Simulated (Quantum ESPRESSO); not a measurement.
# ZrO2 (Cubic zirconia): phonons by level of theory, part 3 of 6

How much do the vibrations of ZrO2 (Cubic zirconia) move from one level of theory to another?

Quantum ESPRESSO 7.5; DFT LDA, scalar-relativistic, plane waves, PseudoDojo norm-conserving pseudopotentials.

So far, mean static dielectric tensor (ions relaxed, fixed cell): step 6 (modes with the sum rule) 36.5.

The database entry behind the starting cell differs from later determinations by our own check (about 0.5 % short), so it need not match the best structure at ambient conditions.

**8. Relaxation, PBE, PseudoDojo NC**

Each level has its own equilibrium cell, and frequencies belong to that cell.

The potential files change with the level, under the same file names as before.

This step: DFT PBE, scalar-relativistic, plane waves, PseudoDojo norm-conserving pseudopotentials (Quantum ESPRESSO 7.5).

relax.in

```
 &control
    calculation='vc-relax',
    prefix='x',
    outdir='./tmp',
    pseudo_dir='./pseudo',
    tprnfor=.true.,
    tstress=.true.,
    forc_conv_thr=2.0d-05,
    etot_conv_thr=1.0d-07,
    nstep=40,
 /
 &system
    ibrav=2,
    celldm(1)=9.49455726,
    nat=3,
    ntyp=2,
    ecutwfc=101,
    occupations='fixed',
    nbnd=14,
 /
 &electrons
    conv_thr=1.0d-11,
    mixing_beta=0.7,
    electron_maxstep=100,
 /
 &ions
 /
 &cell
    press_conv_thr=0.2,
 /
ATOMIC_SPECIES
 Zr     91.2240  Zr.upf
 O      15.9990  O.upf
ATOMIC_POSITIONS crystal
 Zr     0.000000000   0.000000000   0.000000000
 O      0.750000000   0.750000000   0.750000000
 O      0.250000000   0.250000000   0.250000000
K_POINTS automatic
 8 8 8 0 0 0
```

Command:

```bash
$ OMP_NUM_THREADS=1 mpirun -n 4 pw.x -nk 4 -in relax.in > relax.out
```

Log:

```text
[banners, grids, parts of the stress and lines that vanish by symmetry left out]
[banner, memory and clock lines left out]
Program PWSCF v.7.5

[...]
kinetic-energy cutoff     =     101.0000  Ry
     charge density cutoff     =     404.0000  Ry
     scf convergence threshold =      1.0E-11
[...]
energy convergence thresh.=      1.0E-07
     force convergence thresh. =      2.0E-05
     press convergence thresh. =      2.0E-01
     Exchange-correlation= PBE
                           (   1   4   3   4   0   0   0)
[...]
48 Sym. Ops., with inversion, found
[...]
number of k points=    29
[...]
End of self-consistent calculation
[...]
highest occupied, lowest unoccupied level (ev):    12.8677   16.3414
!    total energy              =    -167.80857011 Ry
[...]
convergence has been achieved in  12 iterations
[...]
charge density cutoff     =     404.0000  Ry
     scf convergence threshold =      1.0E-13
[...]
press convergence thresh. =      2.0E-01
     Exchange-correlation= PBE
                           (   1   4   3   4   0   0   0)
[...]
48 Sym. Ops., with inversion, found
[...]
number of k points=    29
[...]
End of self-consistent calculation
[...]
highest occupied, lowest unoccupied level (ev):    12.0004   15.3285
!    total energy              =    -167.81377756 Ry
[...]
convergence has been achieved in  23 iterations
[...]
atom    1 type  1   force =     0.00000000    0.00000000    0.00000000
     atom    2 type  2   force =    -0.00000000   -0.00000000    0.00000000
     atom    3 type  2   force =     0.00000000    0.00000000    0.00000000
     Total force =     0.000000     Total SCF correction =     0.000000
[...]
total   stress  (Ry/bohr**3)                   (kbar)     P=       -0.03
[...]
XML data file, charge density, pseudopotentials, collected wavefunctions
```

The job ended after 40 s (4 MPI ranks of Intel Xeon 6975P-C (Granite Rapids), shared host).

The steps of the relaxation:

| step | energy less that of the first step (eV) | largest force (eV/Å) | pressure (GPa) | volume (Å³) |
| --- | --- | --- | --- | --- |
| 1 | 0.0000 | 0.0000 | 13.88 | 31.71 |
| 2 | -0.0634 | 0.0000 | -3.97 | 34.00 |
| 3 | -0.0707 | 0.0000 | -0.34 | 33.47 |
| 4 | -0.0708 | 0.0000 | 0.01 | 33.42 |
| 5 | -0.0708 | 0.0000 | 0.00 | 33.42 |
| 6 | -0.0709 | 0.0000 | 0.00 | 33.42 |

| conventional cell, symmetrised | before | after | change |
| --- | --- | --- | --- |
| a (Å) | 5.024 | 5.113 | +1.8 % |
| b (Å) | 5.024 | 5.113 | +1.8 % |
| c (Å) | 5.024 | 5.113 | +1.8 % |
| volume (Å³/atom) | 10.57 | 11.14 | +5.4 % |

Final coordinates:

```
Zr O
1.0
    -2.55654    0.00000    2.55654
     0.00000    2.55654    2.55654
    -2.55654    2.55654    0.00000
Zr O
1 2
Direct
  0.00000 0.00000 0.00000
  0.75000 0.75000 0.75000
  0.25000 0.25000 0.25000
```

Read from the output:

```
volume per atom   : 11.14 Å³
pressure          : -0.003000 GPa
gap on the k-mesh : 3.328 eV
```

The volume changes by +5.4 % from the cell with which this run began.

**9. Ground state, PBE, PseudoDojo NC**

scf.in

```
 &control
    calculation='scf',
    prefix='x',
    outdir='./tmp',
    pseudo_dir='./pseudo',
    tprnfor=.true.,
    tstress=.true.,
 /
 &system
    ibrav=2,
    celldm(1)=9.66231864,
    nat=3,
    ntyp=2,
    ecutwfc=84.0,
    occupations='fixed',
    nbnd=14,
 /
 &electrons
    conv_thr=1.0d-12,
    mixing_beta=0.7,
    electron_maxstep=100,
 /
ATOMIC_SPECIES
 Zr     91.2240  Zr.upf
 O      15.9990  O.upf
ATOMIC_POSITIONS crystal
 Zr     0.000000000   0.000000000   0.000000000
 O      0.750000000   0.750000000   0.750000000
 O      0.250000000   0.250000000   0.250000000
K_POINTS automatic
 8 8 8 0 0 0
```

Command:

```bash
$ OMP_NUM_THREADS=1 mpirun -n 4 pw.x -nk 4 -in scf.in > scf.out
```

Log:

```text
[banners, grids, parts of the stress and lines that vanish by symmetry left out]
[banner, memory and clock lines left out]
Program PWSCF v.7.5

[...]
kinetic-energy cutoff     =      84.0000  Ry
     charge density cutoff     =     336.0000  Ry
     scf convergence threshold =      1.0E-12
[...]
Exchange-correlation= PBE
                           (   1   4   3   4   0   0   0)
[...]
48 Sym. Ops., with inversion, found
[...]
number of k points=    29
[...]
End of self-consistent calculation
[...]
highest occupied, lowest unoccupied level (ev):    12.0003   15.3285
!    total energy              =    -167.81373275 Ry
[...]
convergence has been achieved in  18 iterations
[...]
atom    1 type  1   force =     0.00000000    0.00000000    0.00000000
     atom    2 type  2   force =     0.00000000    0.00000000    0.00000000
     atom    3 type  2   force =    -0.00000000   -0.00000000   -0.00000000
     Total force =     0.000000     Total SCF correction =     0.000000
[...]
total   stress  (Ry/bohr**3)                   (kbar)     P=       -0.43
[...]
XML data file, charge density, pseudopotentials, collected wavefunctions
```

Wall time 7.1 s (4 MPI ranks).

Numbers from this step:

- pressure: -0.04300 GPa

**10. Linear response at Γ, PBE, PseudoDojo NC**

It starts from a fresh copy of the ground state of step 9.

ph.in

```
phonons
 &inputph
    prefix='x',
    outdir='./tmp',
    fildyn='g.dyn',
    tr2_ph=1.0d-18,
    epsil=.true.,
 /
0.000000000000 0.000000000000 0.000000000000
```

Command:

```bash
$ OMP_NUM_THREADS=1 mpirun -n 4 ph.x -nk 4 -in ph.in > ph.out
```

Log:

```text
[banners, grids, parts of the stress and lines that vanish by symmetry left out]
[banner, memory and clock lines left out]
Program PHONON v.7.5

[...]
Exchange-correlation= PBE
                           (   1   4   3   4   0   0   0)
[...]
kinetic-energy cut-off    =      84.0000  Ry
     charge density cut-off    =     336.0000  Ry
     convergence threshold     =      1.0E-18
[...]
Exchange-correlation= PBE
                           (   1   4   3   4   0   0   0)
[...]
q = (   0.0000000   0.0000000   0.0000000 )
     49 Sym.Ops. (with q -> -q+G )
     G cutoff =  794.5885  (  23409 G-vectors)     FFT grid: ( 40, 40, 40)
     number of k points=    29
[...]
Mode symmetry, O_h (m-3m)  point group:
[...]
Dielectric constant
[...]
End of electric fields calculation
          Dielectric constant in cartesian axis
          (       5.778587250      -0.000000000      -0.000000000 )
[...]
Effective charges Sum: Mean:        0.00010
[...]
Effective charges (d Force / dE) in cartesian axis with asr applied:
           atom    1  Zr    Mean Z*:        5.74860
[...]
atom    2  O     Mean Z*:       -2.87430
[...]
atom    3  O     Mean Z*:       -2.87430
[...]
q = (    0.000000000   0.000000000   0.000000000 )
[...]
freq (    1) =       0.082096 [THz] =       2.738417 [cm-1]
     freq (    2) =       0.082096 [THz] =       2.738417 [cm-1]
     freq (    3) =       0.082096 [THz] =       2.738417 [cm-1]
     freq (    4) =       6.574511 [THz] =     219.302090 [cm-1]
     freq (    5) =       6.574511 [THz] =     219.302090 [cm-1]
     freq (    6) =       6.574511 [THz] =     219.302090 [cm-1]
     freq (    7) =      16.503464 [THz] =     550.496313 [cm-1]
     freq (    8) =      16.503464 [THz] =     550.496313 [cm-1]
     freq (    9) =      16.503464 [THz] =     550.496313 [cm-1]
[...]
Mode symmetry, O_h (m-3m)  point group:
     freq (   1-   3) =          2.7  [cm-1]   --> T_1u G_15  G_4- I
     freq (   4-   6) =        219.3  [cm-1]   --> T_1u G_15  G_4- I
     freq (   7-   9) =        550.5  [cm-1]   --> T_2g G_25' G_5+ R
```

It took 93 s on 4 MPI ranks; 6.2 min of CPU time.

This step gave:

| Item | Value |
| --- | --- |
| miss of the charge sum rule | 9.00e-5 e |
| largest acoustic frequency at the zone centre before the sum rule | 2.74 cm⁻¹ |
| highest optical zone-centre mode (no LO-TO term) | 550.5 cm⁻¹ |
| lowest optical zone-centre mode | 219.3 cm⁻¹ |
| mean high-frequency dielectric constant | 5.779 |
| largest Born charge in size (third of the trace) | 5.749 e |

Born charge (rows field, columns displacement), before the sum rule (e), principal values of the symmetric part by kind of site:

| atom | atoms with these values | low | middle | high | mean |
| --- | --- | --- | --- | --- | --- |
| Zr1 | 1 | 5.75 | 5.75 | 5.75 | 5.75 |
| O2 | 2 | -2.87 | -2.87 | -2.87 | -2.87 |

In full for Zr1:

```
5.75 0.00 0.00
0.00 5.75 0.00
0.00 0.00 5.75
```

The acoustic modes at Γ come out as far as 2.7 cm⁻¹ from zero, where they should vanish, a small numerical error; the Born charges miss their sum rule by 9.0e-5 e, which is good.

**11. Zone-centre analysis, PBE, PseudoDojo NC**

dynmat.in

```
 &input
    fildyn='g.dyn',
    asr='simple',
    fileig='dynmat.eig',
    lperm=.true.,
 /
```

Command:

```bash
$ dynmat.x -in dynmat.in > dynmat.out
```

Log:

```text
[banners, grids, parts of the stress and lines that vanish by symmetry left out]
[banner, memory and clock lines left out]
Program DYNMAT v.7.5

     Reading Dynamical Matrix from file g.dyn
     ...Force constants read
     ...epsilon and Z* read
     A direction for q was not specified:TO-LO splitting will be absent

     Polarizability (A^3 units)
     multiply by 0.385674 for Clausius-Mossotti correction
        12.707998   -0.000000   -0.000000
        -0.000000   12.707998    0.000000
[...]
IR activities are in (D/A)^2/amu units

# mode   [cm-1]    [THz]      IR
    1     -0.00   -0.0000    0.0000
    2     -0.00   -0.0000    0.0000
[...]
8    550.47   16.5027    0.0000
    9    550.47   16.5027    0.0000

Electronic dielectric permittivity tensor (relative, adimensional)
[...]
... with zone-center polar mode contributions
[...]
-0.000000   48.506065   -0.000000
         0.000000   -0.000000   48.506065

[end of the log left out, with the tail of the file of modes that dynmat.x writes under the same name]
```

Elapsed: 0.69 s, on 1 thread.

Numbers from this step:

- mean static dielectric constant: 48.51

Unit eigenvectors of the mass-weighted matrix after the sum rule; no LO-TO term. Modes at Γ, with each element's share of the kinetic energy:

| mode | frequency (cm⁻¹) | symmetry | Zr % | O % |
| --- | --- | --- | --- | --- |
| 1 | 0.0 | acoustic | 74 | 26 |
| 2 | 0.0 | acoustic | 74 | 26 |
| 3 | 0.0 | acoustic | 74 | 26 |
| 4 | 219.3 | T1u | 26 | 74 |
| 5 | 219.3 | T1u | 26 | 74 |
| 6 | 219.3 | T1u | 26 | 74 |
| 7 | 550.5 | T2g | 0 | 100 |
| 8 | 550.5 | T2g | 0 | 100 |
| 9 | 550.5 | T2g | 0 | 100 |

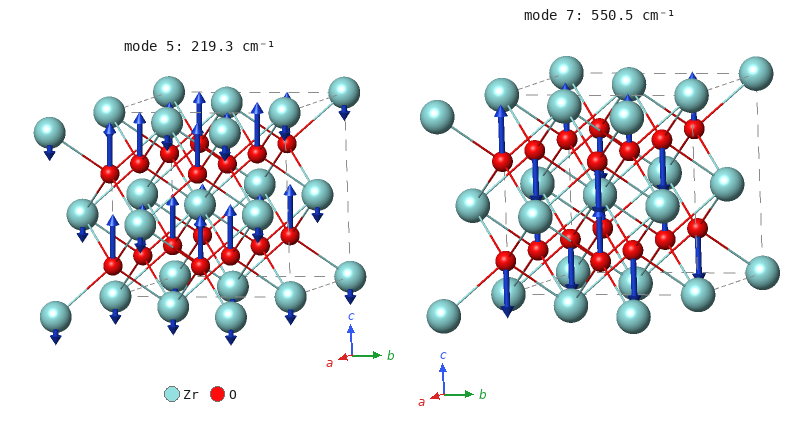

Displacement patterns of modes 5 and 7 at Γ; arrows are exaggerated. 2×1×1 conventional cells are drawn. Some periodic images of atoms are drawn too.

With PBE and PseudoDojo NC the highest optical mode lies at 550 cm⁻¹, -5.5 % from the first level, in a cell 5.4 % larger.

**12. Check by a frozen phonon, PBE, PseudoDojo NC**

The atoms are moved along one mode, by 0.015 Å at most in any Cartesian component, and the restoring forces give its frequency without the response code: a check of the response kernel of this functional.

frozen.in

```
 &control
    calculation='scf',
    prefix='x',
    outdir='./tmp',
    pseudo_dir='./pseudo',
    tprnfor=.true.,
 /
 &system
    ibrav=2,
    celldm(1)=9.66231864,
    nat=3,
    ntyp=2,
    ecutwfc=84.0,
    occupations='fixed',
    nbnd=14,
 /
 &electrons
    conv_thr=1.0d-11,
    mixing_beta=0.7,
    electron_maxstep=100,
 /
ATOMIC_SPECIES
 Zr     91.2240  Zr.upf
 O      15.9990  O.upf
ATOMIC_POSITIONS crystal
 Zr     0.000000000   0.000000000   0.000000000
 O      0.747235492   0.752764508   0.753102799
 O      0.252764508   0.247235492   0.246897201
K_POINTS automatic
 8 8 8 0 0 0
```

Command:

```bash
$ OMP_NUM_THREADS=1 mpirun -n 4 pw.x -nk 4 -in frozen.in > frozen.out
```

Log:

```text
[banner, memory and clock lines left out]
Program PWSCF v.7.5

     G-vector sticks info

     bravais-lattice index     =            2
     lattice parameter (alat)  =       9.6623  a.u.
     unit-cell volume          =     225.5195 (a.u.)^3
     number of atoms/cell      =            3
     number of atomic types    =            2
     number of electrons       =        24.00
     number of Kohn-Sham states=           14
     kinetic-energy cutoff     =      84.0000  Ry
     charge density cutoff     =     336.0000  Ry
     scf convergence threshold =      1.0E-11
     mixing beta               =       0.7000
     number of iterations used =            8  plain     mixing
     Exchange-correlation= PBE
                           (   1   4   3   4   0   0   0)

     celldm(1)=   9.662319  celldm(2)=   0.000000  celldm(3)=   0.000000
     celldm(4)=   0.000000  celldm(5)=   0.000000  celldm(6)=   0.000000

     crystal axes: (cart. coord. in units of alat)
               a(1) = (  -0.500000   0.000000   0.500000 )
               a(2) = (   0.000000   0.500000   0.500000 )
               a(3) = (  -0.500000   0.500000   0.000000 )

     reciprocal axes: (cart. coord. in units 2 pi/alat)
               b(1) = ( -1.000000 -1.000000  1.000000 )
               b(2) = (  1.000000  1.000000  1.000000 )
               b(3) = ( -1.000000  1.000000 -1.000000 )

     PseudoPot. # 1 for Zr read from file:
     ./pseudo/Zr.upf
     Pseudo is Norm-conserving + core correction, Zval = 12.0
     Using radial grid of 1622 points,  6 beta functions with:
                l(1) =   0
                l(2) =   0
                l(3) =   1
                l(4) =   1
                l(5) =   2
                l(6) =   2

     PseudoPot. # 2 for O  read from file:
     ./pseudo/O.upf
     Pseudo is Norm-conserving + core correction, Zval =  6.0
     Using radial grid of  936 points,  5 beta functions with:
                l(1) =   0
                l(2) =   0
                l(3) =   1
                l(4) =   1
                l(5) =   2

     atomic species   valence    mass     pseudopotential
     Zr               12.00    91.22400     Zr( 1.00)
     O                 6.00    15.99900     O ( 1.00)

      2 Sym. Ops., with inversion, found

   Cartesian axes

     site n.     atom                  positions (alat units)
         1        Zr     tau(   1) = (   0.0000000   0.0000000   0.0000000  )
         2        O      tau(   2) = (  -0.7501691   0.7529337   0.7500000  )
         3        O      tau(   3) = (  -0.2498309   0.2470663   0.2500000  )

     number of k points=   260

     Number of k-points >= 100: set verbosity='high' to print them.

     Dense  grid:    23409 G-vectors     FFT dimensions: (  40,  40,  40)

     Initial potential from superposition of free atoms

     starting charge      23.9976, renormalised to      24.0000
     Starting wfcs are   18 randomized atomic wfcs

     per-process dynamical memory:    63.2 Mb

     Self-consistent Calculation

     iteration #  1     ecut=    84.00 Ry     beta= 0.70
     Davidson diagonalization with overlap
     ethr =  1.00E-02,  avg # of iterations =  2.0

     total energy              =    -167.25178918 Ry
     estimated scf accuracy    <       1.14324651 Ry

     iteration #  2     ecut=    84.00 Ry     beta= 0.70
     Davidson diagonalization with overlap
     ethr =  4.76E-03,  avg # of iterations =  4.4

     total energy              =    -167.22371580 Ry
     estimated scf accuracy    <       2.70726997 Ry

     iteration #  3     ecut=    84.00 Ry     beta= 0.70
     Davidson diagonalization with overlap
     ethr =  4.76E-03,  avg # of iterations =  3.1

     total energy              =    -167.80817779 Ry
     estimated scf accuracy    <       0.01424301 Ry

     iteration #  4     ecut=    84.00 Ry     beta= 0.70
     Davidson diagonalization with overlap
     ethr =  5.93E-05,  avg # of iterations =  4.4

     total energy              =    -167.80794579 Ry
     estimated scf accuracy    <       0.02159771 Ry

     iteration #  5     ecut=    84.00 Ry     beta= 0.70
     Davidson diagonalization with overlap
     ethr =  5.93E-05,  avg # of iterations =  3.5

     total energy              =    -167.81351484 Ry
     estimated scf accuracy    <       0.00086398 Ry

     iteration #  6     ecut=    84.00 Ry     beta= 0.70
     Davidson diagonalization with overlap
     ethr =  3.60E-06,  avg # of iterations =  2.7

     total energy              =    -167.81329744 Ry
     estimated scf accuracy    <       0.00068759 Ry

     iteration #  7     ecut=    84.00 Ry     beta= 0.70
     Davidson diagonalization with overlap
     ethr =  2.86E-06,  avg # of iterations =  2.4

     total energy              =    -167.81342402 Ry
     estimated scf accuracy    <       0.00000507 Ry

     iteration #  8     ecut=    84.00 Ry     beta= 0.70
     Davidson diagonalization with overlap
     ethr =  2.11E-08,  avg # of iterations =  5.8

     total energy              =    -167.81343763 Ry
     estimated scf accuracy    <       0.00004404 Ry

     iteration #  9     ecut=    84.00 Ry     beta= 0.70
     Davidson diagonalization with overlap
     ethr =  2.11E-08,  avg # of iterations =  3.4

     total energy              =    -167.81343435 Ry
     estimated scf accuracy    <       0.00001243 Ry

     iteration # 10     ecut=    84.00 Ry     beta= 0.70
     Davidson diagonalization with overlap
     ethr =  2.11E-08,  avg # of iterations =  3.9

     total energy              =    -167.81343674 Ry
     estimated scf accuracy    <       0.00000002 Ry

     iteration # 11     ecut=    84.00 Ry     beta= 0.70
     Davidson diagonalization with overlap
     ethr =  9.80E-11,  avg # of iterations =  5.3

     total energy              =    -167.81343678 Ry
     estimated scf accuracy    <       0.00000002 Ry

     iteration # 12     ecut=    84.00 Ry     beta= 0.70
     Davidson diagonalization with overlap
     ethr =  6.76E-11,  avg # of iterations =  4.1

     total energy              =    -167.81343679 Ry
     estimated scf accuracy    <       0.00000001 Ry

     iteration # 13     ecut=    84.00 Ry     beta= 0.70
     Davidson diagonalization with overlap
     ethr =  5.45E-11,  avg # of iterations =  1.6

     total energy              =    -167.81343679 Ry
     estimated scf accuracy    <          3.1E-09 Ry

     iteration # 14     ecut=    84.00 Ry     beta= 0.70
     Davidson diagonalization with overlap
     ethr =  1.28E-11,  avg # of iterations =  3.5

     total energy              =    -167.81343679 Ry
     estimated scf accuracy    <          1.8E-10 Ry

     iteration # 15     ecut=    84.00 Ry     beta= 0.70
     Davidson diagonalization with overlap
     ethr =  7.38E-13,  avg # of iterations =  4.3

     total energy              =    -167.81343679 Ry
     estimated scf accuracy    <          1.8E-11 Ry

     iteration # 16     ecut=    84.00 Ry     beta= 0.70
     Davidson diagonalization with overlap
     ethr =  1.00E-13,  avg # of iterations =  2.2

     End of self-consistent calculation

     Number of k-points >= 100: set verbosity='high' to print the bands.

     highest occupied, lowest unoccupied level (ev):    12.0026   15.3282

!    total energy              =    -167.81343679 Ry
     estimated scf accuracy    <          1.7E-13 Ry

     The total energy is the sum of the following terms:
     one-electron contribution =     -23.54261406 Ry
     hartree contribution      =      27.16418311 Ry
     xc contribution           =     -36.92206864 Ry
     ewald contribution        =    -134.51293720 Ry

     convergence has been achieved in  16 iterations

     Forces acting on atoms (cartesian axes, Ry/au):

     atom    1 type  1   force =     0.00000000    0.00000000    0.00000000
     atom    2 type  2   force =     0.00059965   -0.01041139   -0.00001886
     atom    3 type  2   force =    -0.00059965    0.01041139    0.00001886

     Total force =     0.014748     Total SCF correction =     0.000000

     XML data file, charge density, pseudopotentials, collected wavefunctions
```

Wall time 43 s (4 MPI ranks); 2.9 min of CPU time.

Numbers from this step:

```
gap on the k-mesh              : 3.326 eV
frequency from the forces      : 550.7 cm⁻¹
frequency from linear response : 550.5 cm⁻¹
```

The forces give 550.7 cm⁻¹ against 550.5 cm⁻¹ from linear response after the sum rule.

[end of part 3 of 6]

[Host names and launcher messages were left out of these logs when they were recorded.]

[Logs are printed without paths, hosts, clocks, repeated set-up lines and the standing remarks that a program may print on its own settings, such as how far it seeks lower states.]

[Hosts, paths, dates, database ids (printed as entryN), source tags and the programs' standing remarks are cut or masked in the printed files.]
